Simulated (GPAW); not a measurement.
# Dielectric function and optical constants of AgI (Iodargyrite), part 2 of 2

Wanted: where AgI (Iodargyrite) starts to absorb, how strongly, and its refractive index. The cell comes from an older database entry, whose edges can differ from later determinations, mostly by under a per cent.

GPAW 26.7.0; DFT, PBE, plane-wave PAW (GPAW data sets), scalar-relativistic, RPA, optical limit.

So far. Step 2 (Ground state): There is a gap, 1.37 eV on this mesh (points off the mesh can give less), so no carriers' term is needed.

The database entry behind the starting cell is an old determination (1935), so it need not match the best structure at ambient conditions.

## 4. Dielectric function, RPA (continued)

Table of Re ε by photon energy:

| photon energy (eV) | E ∥ x | E ∥ z |
| --- | --- | --- |
| 0 | 4.88 | 5.06 |
| 2 | 5.72 | 6.10 |
| 4 | 4.88 | 5.91 |
| 6 | 3.34 | 3.83 |
| 8 | -0.101 | -0.405 |
| 10 | -0.212 | -0.449 |
| 12 | -0.110 | -0.0311 |
| 14 | 0.360 | 0.455 |
| 16 | 0.479 | 0.402 |
| 18 | 0.477 | 0.418 |
| 20 | 0.584 | 0.560 |

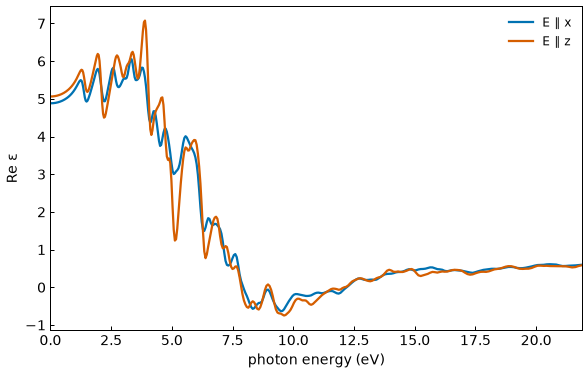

Re ε against photon energy.

The reflectivity at normal incidence has structure finer than the step of the table below, so its rows give means over 2 eV, whole bins alone (the curve runs from 0 to 21.9 eV). Peaks (eV: height): E ∥ x 3.9: 22.2, 6.2: 26.7, 8.3: 29.7, 9.5: 28.7; E ∥ z 2.0: 19.2, 4.0: 26.3, 5.0: 27.1, 6.3: 29.6, 8.1: 30.3, 9.6: 30.4.

Reflectivity at normal incidence against photon energy; means over each step:

| photon energy (eV) | E ∥ x (%) | E ∥ z (%) |
| --- | --- | --- |
| 2 | 16.4 | 16.9 |
| 4 | 20.1 | 22.1 |
| 6 | 22.0 | 22.2 |
| 8 | 26.4 | 26.8 |
| 10 | 23.9 | 26.6 |
| 12 | 17.3 | 16.8 |
| 14 | 8.91 | 8.96 |
| 16 | 6.47 | 7.56 |
| 18 | 5.48 | 5.83 |
| 20 | 3.52 | 3.84 |

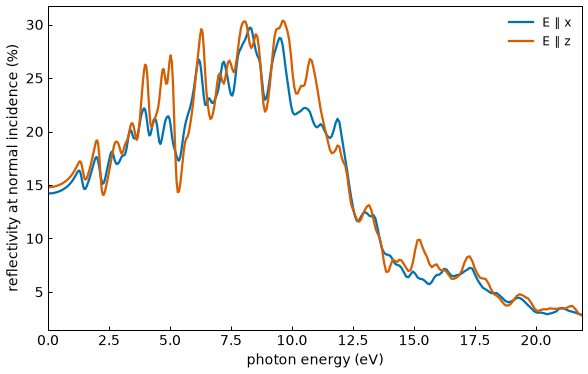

Reflectivity at normal incidence against photon energy.

The loss function −Im 1/ε at q → 0 has structure finer than the step of the table below, so its rows give means over 1 eV, whole bins alone (the curve runs from 0 to 21.9 eV). Peaks (eV: height): E ∥ x 13.5: 1.24, 17.4: 1.19; E ∥ z 13.3: 1.22, 17.4: 1.29.

Values under the direct gap are tails of Lorentzian lines. Table of loss function −Im 1/ε at q → 0 by energy loss; means over each step:

| energy loss (eV) | E ∥ x | E ∥ z |
| --- | --- | --- |
| 1 | 0.0119 | 0.0112 |
| 2 | 0.0311 | 0.0373 |
| 3 | 0.0529 | 0.0462 |
| 4 | 0.0948 | 0.0860 |
| 5 | 0.140 | 0.156 |
| 6 | 0.151 | 0.147 |
| 7 | 0.210 | 0.209 |
| 8 | 0.261 | 0.262 |
| 9 | 0.377 | 0.363 |
| 10 | 0.547 | 0.515 |
| 11 | 0.705 | 0.754 |
| 12 | 1.00 | 1.03 |
| 13 | 1.11 | 1.11 |
| 14 | 1.12 | 1.05 |
| 15 | 0.984 | 1.01 |
| 16 | 0.959 | 1.09 |
| 17 | 1.08 | 1.11 |
| 18 | 1.06 | 1.14 |
| 19 | 0.956 | 0.946 |
| 20 | 0.837 | 0.897 |
| 21 | 0.818 | 0.865 |

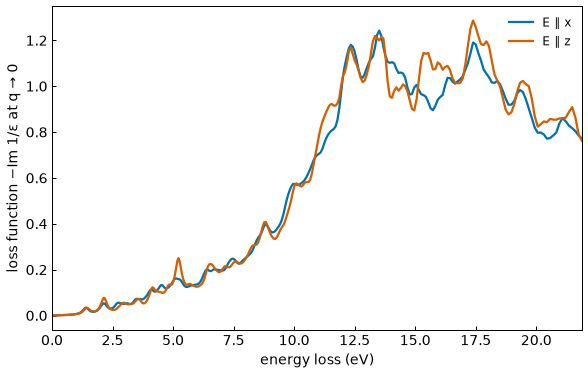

Loss function −Im 1/ε at q → 0, plotted against energy loss.

The Im ε, E ∥ x has structure finer than the step of the table below, so its rows give means over 2 eV, whole bins alone (the curve runs from 0 to 21.9 eV). Peaks (eV: height): without local fields 6.1: 8.31, 7.0: 7.57; with local fields 4.9: 4.35, 6.1: 5.61.

Values under the direct gap are tails of Lorentzian lines. The Im ε, E ∥ x by photon energy; means over each step:

| photon energy (eV) | without local fields | with local fields |
| --- | --- | --- |
| 2 | 1.01 | 1.01 |
| 4 | 3.57 | 3.31 |
| 6 | 6.29 | 4.34 |
| 8 | 4.52 | 3.66 |
| 10 | 1.95 | 1.90 |
| 12 | 1.09 | 1.05 |
| 14 | 0.848 | 0.741 |
| 16 | 0.758 | 0.708 |
| 18 | 0.475 | 0.535 |
| 20 | 0.368 | 0.444 |

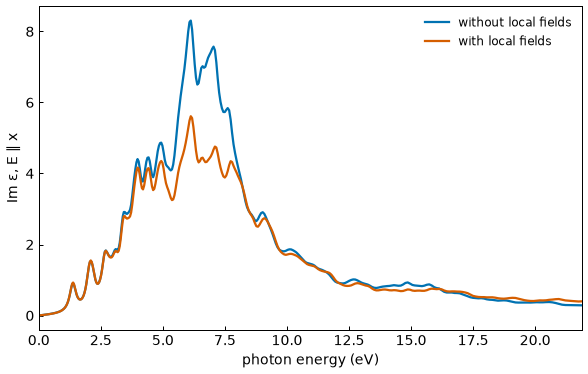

Im ε, E ∥ x against photon energy.

At chosen wavelengths:

| wavelength (nm) | n x | k x | R (%) x | 1/α x | n z | k z | R (%) z | 1/α z |
| --- | --- | --- | --- | --- | --- | --- | --- | --- |
| 1550 | 2.26 | 0.022 | 14.9 | 5.5 µm | 2.30 | 0.023 | 15.5 | 5.4 µm |
| 1064 | 2.33 | 0.080 | 16.0 | 1.1 µm | 2.38 | 0.073 | 16.7 | 1.2 µm |
| 800 | 2.24 | 0.122 | 14.7 | 522 nm | 2.29 | 0.155 | 15.5 | 411 nm |
| 633 | 2.42 | 0.226 | 17.5 | 223 nm | 2.50 | 0.286 | 19.0 | 176 nm |
| 365 | 2.48 | 0.545 | 20.1 | 53 nm | 2.55 | 0.505 | 20.6 | 57 nm |
| 308 | 2.34 | 0.883 | 21.6 | 28 nm | 2.57 | 1.081 | 26.1 | 23 nm |
| 248 | 2.07 | 1.025 | 20.9 | 19 nm | 2.10 | 1.361 | 26.8 | 14 nm |

Below the direct gap, k and the depth come from the tails of the Lorentzian lines, not from transitions.

Rows near the edge hang on the gap, which this functional as a rule makes too small, and phonon-assisted absorption is left out.

## 5. Results

```
electronic dielectric constant ε∞, mean over x, y and z (by symmetry where fewer were run) (RPA) : 4.94
main peak of Im epsilon, first axis                                                              : 6.14 eV
```

What this shows: At this level (PBE, RPA) AgI has a mean ε∞ = 4.94 and n = 2.26 at 1550 nm (E ∥ x), and Im ε peaks at 6.1 eV (E ∥ x). On the mesh the gap is 1.37 eV and the least direct gap 1.37 eV. Local fields change the static value along x from 5.49 to 4.88 (-11 %). Distinct maxima of Im ε, read by a parabola through the highest points, lie at 4.93 eV (4.4), 6.14 eV (5.6), 7.11 eV (4.8) and 7.75 eV (4.4) for E ∥ x. The static values by axis are 4.88 (x), 5.06 (z). Excitons and phonon-assisted transitions are missing; PBE gaps are as a rule too small, which pulls the onset down and ε∞ up. Spin-orbit coupling is left out although heavy atoms are present. The sum runs over mesh points, so small or evenly spaced maxima can still be ripples of the mesh. The mesh misses the corner K of the hexagonal zone, so gaps read from it can be too wide where band edges lie there. In this version of GPAW the matrix elements of the optical limit are incomplete, which can lower ε − 1 by up to a tenth where first-row anions or d states rule, and shift it by more in d metals.

Measured cost of the runs behind these results (GPAW, PBE, AgI, 4 atoms, cutoff 500 eV), all on 1 thread of Arm Neoverse V1, shared host:

| run | k-mesh | local-field cutoff | wall time |
| --- | --- | --- | --- |
| SCF | 6×6×3 | – | 29 s |
| states at fixed density | 8×8×4 | – | 5.9 min |
| dielectric function | 8×8×4 | 60 eV | 58 s |

Each time is that of one step. Some steps read the files of earlier runs, which need not all be listed here.

[Machine, clock and banner lines and Python warnings are left out of the logs.]

[Logs are printed without paths, hosts, clocks, repeated set-up lines and the standing remarks that a program may print on its own settings, such as how far it seeks lower states.]

[Hosts, paths, dates, database ids (printed as entryN), source tags and the programs' standing remarks are cut or masked in the printed files.]
